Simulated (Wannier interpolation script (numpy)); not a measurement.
# Hall conductivity of ferromagnetic MnPt₃

MnPt₃ (space group Pm3̄m, No. 221); a = 3.900 Å. The ferromagnetic state has a spin moment of 4.19 μB a primitive cell. PBE with spin–orbit coupling in Quantum ESPRESSO, Wannier interpolation from 4 × 4 × 4 to 64 × 64 × 64 k-points, with Fermi occupations at 300 K. Moments lie along a body diagonal of the cube. The conductivity is counted along the magnetisation, which points against the majority spins.

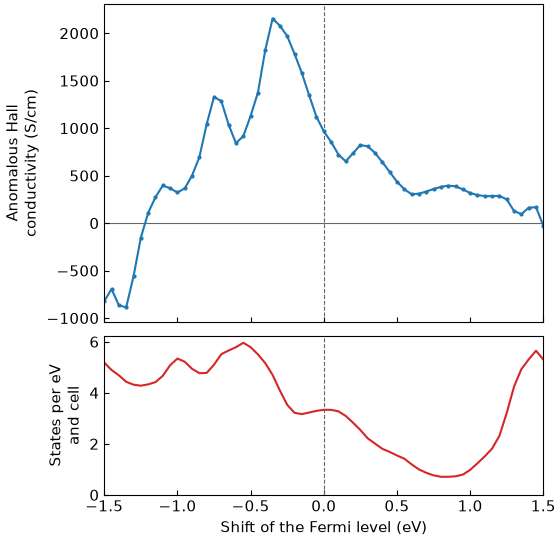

## Read from the plot

1. How large is the anomalous Hall conductivity at the Fermi level?
2. Where does the curve lie farthest from zero?
3. Would a small change of filling matter?

## Answers

1. 966 S/cm.
2. At −0.35 eV, where it reaches 2150 S/cm.
3. Yes: within ±0.1 eV the value runs from 722 to 1340 S/cm.

The unnamed code, with its own potentials, gives 964 S/cm for the same cell. Small kinks in the curve can come from the finite mesh. The shift moves the filling alone; the bands stay those of the pure crystal. Only the intrinsic part is computed, which comes from the bands of the perfect crystal; scattering at impurities adds to it in experiment.

Measured cost of this study's runs, whether or not they are used above (PBE, spin-orbit, MnPt3, 4 atoms, cutoff 1115.7 eV), on shared hosts:

| program | run | k-mesh | hardware | wall time |
| --- | --- | --- | --- | --- |
| Quantum ESPRESSO's pw.x | SCF | 6×6×6 | 8 MPI ranks of Arm Neoverse N1 | 4.6 min |
| Quantum ESPRESSO's pw.x | states at fixed density | 4×4×4 | 8 MPI ranks of Arm Neoverse N1 | 12 min |
| Wannier interpolation script | sums over meshes up to 64×64×64 | 4×4×4 | 8 threads of Arm Neoverse N1 | 5.2 min |

Each time is that of one step. Some steps read the files of earlier runs, which need not all be listed here.
